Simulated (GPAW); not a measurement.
# Collinear magnetic orders of CrTe4Au with GPAW, part 2 of 2

Wanted: the moments of CrTe4Au and the energy of each order that was tried.

GPAW 26.7.0; PBE with U = 3.5 eV on Cr d; plane waves with GPAW's PAW setups, scalar-relativistic.

So far. Step 2 (Order 1, typed as ferro +): After 19 cycles the largest moment stands at 3.40 μB.

## Step 3: Start 2: antiferro q=(1/2,0,0) +-

An opposed order shows whether the pairs that it reverses prefer unlike signs.

The cell is doubled to 12 atoms to hold this order. Its mesh is chosen so that both cells sample the same points.

order2.py reads:

```python
import json
import numpy as np
from ase import Atoms
from ase.parallel import paropen, parprint
from gpaw import GPAW

atoms = Atoms(['Cr', 'Cr', 'Te', 'Te', 'Te', 'Te', 'Te', 'Te', 'Te', 'Te', 'Au', 'Au'],
    cell=[[11.21579835, 0.0, 0.0],
         [0.0, 4.04164281, 0.0],
         [-0.14487785, 0.0, 7.57168336]],
    scaled_positions=[[0.0, 0.5, 0.5],
         [0.5, 0.5, 0.5],
         [0.39257234, 0.5, 0.16999537],
         [0.89257234, 0.5, 0.16999537],
         [0.35134264, 0.0, 0.61605974],
         [0.85134264, 0.0, 0.61605974],
         [0.10742766, 0.5, 0.83000463],
         [0.60742765, 0.5, 0.83000463],
         [0.14865737, 0.0, 0.38394026],
         [0.64865737, 0.0, 0.38394026],
         [0.0, 0.0, 0.0],
         [0.5, 0.0, 0.0]],
    pbc=True,
    magmoms=[3.0, -3.0, 0.0, 0.0, 0.0, 0.0, 0.0, 0.0, 0.0, 0.0, 0.0, 0.0])
atoms.calc = GPAW(mode={'name': 'pw', 'ecut': 550},
    xc='PBE',
    kpts={'size': (3, 6, 6), 'gamma': True},
    occupations={'name': 'fermi-dirac', 'width': 0.05},
    convergence={'density': 1e-05, 'energy': 1e-05},
    maxiter=200,
    setups={'Cr': ':d,3.5'},
    symmetry={'tolerance': 1e-4},
    txt='order2.txt')
e = atoms.get_potential_energy(force_consistent=True)
res = {'free_energy': e, 'energy_sigma0': atoms.get_potential_energy(), 'fermi_energy': atoms.calc.get_fermi_level()}
res['moments'] = atoms.get_magnetic_moments().tolist()
res['total'] = atoms.get_magnetic_moment()
parprint('site moments (muB):', np.round(res['moments'], 3))
parprint(f"total moment: {res['total']:.3f} muB")
parprint(f'free energy: {e:.6f} eV')
atoms.calc.write('order2.gpw')
with paropen('results.json', 'w') as f:
    json.dump(res, f)
```

Run with:

```console
$ OMP_NUM_THREADS=1 mpirun -n 4 gpaw python order2.py > order2.log
```

Numbers of over 12 decimals in the logs are rounded to 6 here.

The log of the run:

```text
site moments (muB): [ 3.427e+00 -3.427e+00  6.200e-02 -6.200e-02  1.360e-01 -1.360e-01
 -6.200e-02  6.200e-02 -1.360e-01  1.360e-01 -2.000e-03  2.000e-03]
total moment: 0.000 muB
free energy: -50.271617 eV

--- order2.txt ---
Input parameters:
  mode=PW(ecut=550),
  convergence={'density': 1e-05, 'energy': 1e-05},
  kpts=MonkhorstPack(size=(3, 6, 6), gamma=True),
  maxiter=200,
  occupations=Occupations(name='fermi-dirac', width=0.05),
  setups={'Cr': ':d,3.5'},
  symmetry=Symmetry(tolerance=0.0001),
  xc=XC(name='PBE')

Diagonalizing LCAO Hamiltonian
Converting LCAO to pw mode

            Te           Te

         Cr      Te    Cr      Te

            Te           Te
                    Te            Te

       Au            Au

Atoms  # Å, Bohr magnetons
|    | symbol |         x |        y |        z |    initial magnetic moments |
|----|--------|-----------|----------|----------|-----------------------------|
|  0 |     Cr | -0.072439 | 2.020821 | 3.785842 | ( 0.0000,  0.0000,  3.0000) |
|  1 |     Cr |  5.535460 | 2.020821 | 3.785842 | ( 0.0000,  0.0000, -3.0000) |
|  2 |     Te |  4.378384 | 2.020821 | 1.287151 | ( 0.0000,  0.0000,  0.0000) |
|  3 |     Te |  9.986283 | 2.020821 | 1.287151 | ( 0.0000,  0.0000,  0.0000) |
|  4 |     Te |  3.851335 | 0.000000 | 4.664609 | ( 0.0000,  0.0000,  0.0000) |
|  5 |     Te |  9.459234 | 0.000000 | 4.664609 | ( 0.0000,  0.0000,  0.0000) |
|  6 |     Te |  1.084638 | 2.020821 | 6.284532 | ( 0.0000,  0.0000,  0.0000) |
|  7 |     Te |  6.692537 | 2.020821 | 6.284532 | ( 0.0000,  0.0000,  0.0000) |
|  8 |     Te |  1.611687 | 0.000000 | 2.907074 | ( 0.0000,  0.0000,  0.0000) |
|  9 |     Te |  7.219586 | 0.000000 | 2.907074 | ( 0.0000,  0.0000,  0.0000) |
| 10 |     Au |  0.000000 | 0.000000 | 0.000000 | ( 0.0000,  0.0000,  0.0000) |
| 11 |     Au |  5.607899 | 0.000000 | 0.000000 | ( 0.0000,  0.0000,  0.0000) |

Unit cell  # Å
| periodic |         x |        y |        z |   lengths |    angles |
|----------|-----------|----------|----------|-----------|-----------|
|      yes | 11.215798 | 0.000000 | 0.000000 | 11.215798 | 90.000000 |
|      yes |  0.000000 | 4.041643 | 0.000000 |  4.041643 | 91.096173 |
|      yes | -0.144878 | 0.000000 | 7.571683 |  7.573069 | 90.000000 |

Number of symmetries: 4

BZ-sampling:
  Number of BZ points: 108
  Number of IBZ points: 40

  Monkhorst-Pack size: [3, 6, 6]
  Monkhorst-Pack shift: [0.0, 0.083333, 0.083333]

Plane wave coefficients: 10088
Cutoff: 550.0 eV

Spin-components: 2 (collinear spins)
Bands:           54
Projectors:      64
Spin-degeneracy: 1
Datatype:        complex128

Parallelization:
  kpt:    4
  domain: 1
  band:   1

Density:
  Valence electrons: 82.0
  Components: 2
  Grid points: [63 24 42]
  Charge: 0.0  # |e|

Potential:
  Grid points: [63 24 42]

[... setups left out ...]
Reference energy: -2568686.764589  # eV

eigensolver:
  PPCG
  Converge bands: occupied
  niter=2

density mixing:
  MSR1-Mixer
  Pratt-step length: 0.05
  Maximum mixing coefficient: 0.75
  Old densities: 10
  SVD Regularization: 0.005
  Good broyden scale: 1.0
  Trust region scale: 1.0
  Backstep threshold: 4.0
  History deletion threshold: 6.0
  Fourier metric: weight=20.0, sigma=0.015

occupation numbers:
  Fermi-Dirac:
    width: 0.0500  # eV

poisson solver:
  ecut: 4400.0  # eV

xc functional:
  name: PBE with 2 nearest neighbor stencil

convergence criteria:
- Maximum integral of absolute [dens]ity change: 1e-05 electrons / valence electron
- Maximum [total energy] change in last 3 cyles: 1e-05 eV / valence electron
- Maximum integral of absolute [eigenst]ate change: 4e-08 eV^2 / valence electron
maximum number of iterations: 200

SCF iterations
|iter     |      energy | eigst |  dens |  magmom |
|---------|-------------|-------|-------|---------|
|iter:   1|       0s |  -56.091050 | +0.25 |       |  +0.0000|
|iter:   2|      14s |  -49.324258 | -0.94 | -0.71 |  +0.0000|
|iter:   3|      28s |  -48.606088 | -1.59 | -0.87 |  +0.0000|
|iter:   4|      42s |  -48.914617 | -1.66 | -0.97 |  +0.0000|
|iter:   5|      56s |  -49.684650 | -2.11 | -1.13 |  +0.0000|
|iter:   6|      70s |  -50.168527 | -1.88 | -1.33 |  +0.0000|
|iter:   7|      85s |  -50.246189 | -2.24 | -1.71 |  +0.0000|
|iter:   8|      99s |  -50.257172 | -2.86 | -2.10 |  +0.0000|
|iter:   9|     112s |  -50.261298 | -3.52 | -2.43 |  -0.0000|
|iter:  10|     127s |  -50.263481 | -3.87 | -2.65 |  +0.0001|
|iter:  11|     141s |  -50.264113 | -3.95 | -2.64 |  -0.0001|
|iter:  12|     155s |  -50.266011 | -3.46 | -2.72 |  -0.0000|
|iter:  13|     169s |  -50.263198 | -3.94 | -2.60 |  -0.0000|
|iter:  14|     183s |  -50.263267 | -5.52 | -3.33 |  -0.0001|
|iter:  15|     197s |  -50.263312c| -5.85 | -3.53 |  +0.0001|
|iter:  16|     212s |  -50.263333c| -5.78 | -3.70 |  -0.0000|
|iter:  17|     226s |  -50.263335c| -6.42 | -4.16 |  +0.0000|
|iter:  18|     240s |  -50.263337c| -6.90 | -4.45 |  -0.0000|
|iter:  19|     254s |  -50.263340c| -7.28 | -4.52 |  +0.0000|
|iter:  20|     265s |  -50.263341c| -7.53c| -4.71 |  +0.0000|
|iter:  21|     272s |  -50.263342c| -7.73c| -4.98 |  +0.0000|
|iter:  22|     279s |  -50.263343c| -7.89c| -5.34c|  +0.0000|

Converged in 22 steps
Energy contributions relative to reference atoms: (reference = -2568686.764589)

Energy contributions:
  Kinetic:          41.871748
  Coulomb:         -49.192995
  Zero:              1.560230
  External:          0.000000
  Xc:              -44.494051
  Entropy:          -0.016548
  Spinorbit:         0.000000
  ----------------------------
  Free energy:     -50.271617
  Extrapolated:    -50.263343

dipole moment: (-64.643939, -96.980036, -52.451327)  # |e|*Ang

Total magnetic moment: (0.000000, 0.000000, 0.000001)

Local magnetic moments
|        x |        y |         z |
|----------|----------|-----------|
| 0.000000 | 0.000000 |  3.426677 |  # Cr   0
| 0.000000 | 0.000000 | -3.426677 |  # Cr   1
| 0.000000 | 0.000000 |  0.062303 |  # Te   2
| 0.000000 | 0.000000 | -0.062303 |  # Te   3
| 0.000000 | 0.000000 |  0.135956 |  # Te   4
| 0.000000 | 0.000000 | -0.135955 |  # Te   5
| 0.000000 | 0.000000 | -0.062303 |  # Te   6
| 0.000000 | 0.000000 |  0.062303 |  # Te   7
| 0.000000 | 0.000000 | -0.135955 |  # Te   8
| 0.000000 | 0.000000 |  0.135956 |  # Te   9
| 0.000000 | 0.000000 | -0.001731 |  # Au  10
| 0.000000 | 0.000000 |  0.001732 |  # Au  11

Fermi level: 6.089
Eigenvalues  # (at kpt = [0.000, 0.000, 0.000])
| band index |      eig [eV] | occ [0-1] |      eig [eV] | occ [0-1] |
|------------|---------------|-----------|---------------|-----------|
|          0 |        -6.825 |     1.000 |        -6.825 |     1.000 |
|        ... |               |           |               |           |
|         33 |         4.438 |     1.000 |         4.438 |     1.000 |
|         34 |         4.637 |     1.000 |         4.637 |     1.000 |
|         35 |         4.804 |     1.000 |         4.804 |     1.000 |
|         36 |         4.873 |     1.000 |         4.873 |     1.000 |
|         37 |         5.397 |     1.000 |         5.397 |     1.000 |
|         38 |         5.812 |     0.996 |         5.812 |     0.996 |
|         39 |         5.929 |     0.961 |         5.929 |     0.961 |
|         40 |         6.062 |     0.629 |         6.062 |     0.629 |
|         41 |         6.755 |     0.000 |         6.755 |     0.000 |
|         42 |         7.100 |     0.000 |         7.100 |     0.000 |
|         43 |         7.413 |     0.000 |         7.413 |     0.000 |
|         44 |         7.659 |     0.000 |         7.659 |     0.000 |
|         45 |         7.670 |     0.000 |         7.670 |     0.000 |
|         46 |         7.890 |     0.000 |         7.890 |     0.000 |
|         47 |         8.546 |     0.000 |         8.546 |     0.000 |
|         48 |         8.749 |     0.000 |         8.749 |     0.000 |
|        ... |               |           |               |           |
|         53 |        10.434 |     0.000 |        10.435 |     0.000 |

No gap
No difference between direct/indirect transitions
```

It took 5.1 min on 4 MPI ranks of Intel Xeon Platinum 8488C (Sapphire Rapids), shared host; peak memory 2.2 GiB.

Spin moment in the augmentation sphere by atom:

| atom | spin moment in the augmentation sphere (μB) |
| --- | --- |
| Cr1 | 3.43 |
| Cr2 | -3.43 |
| Te3 | 0.06 |
| Te4 | -0.06 |
| Te5 | 0.14 |
| Te6 | -0.14 |
| Te7 | -0.06 |
| Te8 | 0.06 |
| Te9 | -0.14 |
| Te10 | 0.14 |
| Au11 | 0.00 |
| Au12 | 0.00 |

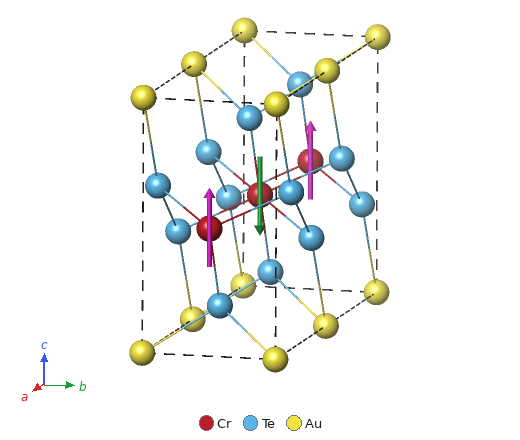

Spin moment in the augmentation sphere as arrows, the longest 3.43 μB. Up and down stand for the sign. Arrows give size and sign along the axis of quantisation, drawn up and down the page. The two directions have two colours. Some periodic images of atoms are drawn too.

Read from the output:

```
magnetization : 0 μB
final state   : antiferromagnetic
```

It lies 47.8 meV a seeded atom under the first start, and its largest moment is 3.43 μB against 3.40 μB.

## Step 4: Order 3, typed as no spin polarisation

This run holds no moments, which gives a state to set the others against.

nospin.py reads:

```python
import json
import numpy as np
from ase import Atoms
from ase.parallel import paropen, parprint
from gpaw import GPAW

atoms = Atoms(['Cr', 'Te', 'Te', 'Te', 'Te', 'Au'],
    cell=[[5.60789917, 0.0, 0.0],
         [0.0, 4.04164281, 0.0],
         [-0.14487785, 0.0, 7.57168336]],
    scaled_positions=[[0.0, 0.5, 0.5],
         [0.78514469, 0.5, 0.16999537],
         [0.70268527, 0.0, 0.61605974],
         [0.21485531, 0.5, 0.83000463],
         [0.29731473, 0.0, 0.38394026],
         [0.0, 0.0, 0.0]],
    pbc=True)
atoms.calc = GPAW(mode={'name': 'pw', 'ecut': 550},
    xc='PBE',
    kpts={'size': (6, 6, 6), 'gamma': True},
    occupations={'name': 'fermi-dirac', 'width': 0.05},
    convergence={'density': 1e-05, 'energy': 1e-05},
    maxiter=200,
    setups={'Cr': ':d,3.5'},
    symmetry={'tolerance': 1e-4},
    txt='nospin.txt')
e = atoms.get_potential_energy(force_consistent=True)
res = {'free_energy': e, 'energy_sigma0': atoms.get_potential_energy(), 'fermi_energy': atoms.calc.get_fermi_level()}
parprint(f'free energy: {e:.6f} eV')
atoms.calc.write('nospin.gpw')
with paropen('results.json', 'w') as f:
    json.dump(res, f)
```

Run with:

```console
$ OMP_NUM_THREADS=1 mpirun -n 4 gpaw python nospin.py > nospin.log
```

The log of the run:

```text
free energy: -22.116976 eV

--- nospin.txt ---
Input parameters:
  mode=PW(ecut=550),
  convergence={'density': 1e-05, 'energy': 1e-05},
  kpts=MonkhorstPack(size=(6, 6, 6), gamma=True),
  maxiter=200,
  occupations=Occupations(name='fermi-dirac', width=0.05),
  setups={'Cr': ':d,3.5'},
  symmetry=Symmetry(tolerance=0.0001),
  xc=XC(name='PBE')

Diagonalizing LCAO Hamiltonian
Converting LCAO to pw mode

            Te

[...]
|        ... |               |           |
|         11 |         2.766 |     2.000 |
|         12 |         3.391 |     2.000 |
|         13 |         3.630 |     2.000 |
|         14 |         3.699 |     2.000 |
[...]
|         24 |         8.684 |     0.000 |
|         25 |         9.144 |     0.000 |
|         26 |         9.285 |     0.000 |
|        ... |               |           |
|         28 |        10.602 |     0.000 |

No gap
No difference between direct/indirect transitions

[key lines of the parts left out:]
Free energy:     -22.116976
Converged in 31 steps
dipole moment: (-32.461047, -48.487978, -26.232054)  # |e|*Ang
Fermi level: 5.563
```

Wall time 100 s (4 MPI ranks); peak memory 1.2 GiB; 6.6 min of CPU time.

This step gave:

```yaml
final_state: non-magnetic (no spin polarisation)
```

It lies 2971 meV a seeded atom over the first start.

## Step 5: Energies of the orders

These are free energies at a smearing of 0.05 eV, so its entropy term is in the differences. They are divided by the number of seeded atoms, so that cells of unlike size compare. Wavevectors q in the names are fractions of the reciprocal vectors of the first run's cell.

Orders:

| start | final state | typed order kept | energy over the lowest (meV a seeded atom) | largest site moment (μB) | net moment (μB a primitive cell) | mesh matched | CPU time (s) |
| --- | --- | --- | --- | --- | --- | --- | --- |
| ferro + | ferromagnetic | yes | 47.79 | 3.395 | 3.073 | yes | 517 |
| antiferro q=(1/2,0,0) +- | antiferromagnetic | yes | 0 | 3.427 | 0 | yes | 1211 |
| no spin polarisation | non-magnetic | - | 3019 | 0 | 0 | yes | 398 |

## Step 6: Outcome

| Item | Value |
| --- | --- |
| lowest state found | antiferromagnetic (typed antiferro q=(1/2,0,0) +-) |
| largest site moment | 3.43 μB |
| next state | ferromagnetic, 47.8 meV a seeded atom higher |
| run without spin seeds, over the lowest | 3019 meV a seeded atom |

**Reading.** The lowest state found is antiferromagnetic, reached from the start antiferro q=(1/2,0,0) +-, with moments up to 3.43 μB. The next state costs 48 meV a seeded atom. Under a U a spinless open shell is left with part-filled orbitals, which the U penalises, so its energy is no clean measure of what the moments gain. Only 3 starts are shown; other collinear patterns, canted and longer-period orders are not.

[Logs and program files are shortened in this print: banners, set-up blocks, solver, clock and traceback lines can be left out without a mark of their own.]

[Logs are printed without paths, hosts, clocks, repeated set-up lines and the standing remarks that a program may print on its own settings, such as how far it seeks lower states.]

[Hosts, paths, dates, database ids (printed as entryN), source tags and the programs' standing remarks are cut or masked in the printed files.]

[Where a cell is said to come from a database of computed structures, the database is the Materials Project.]
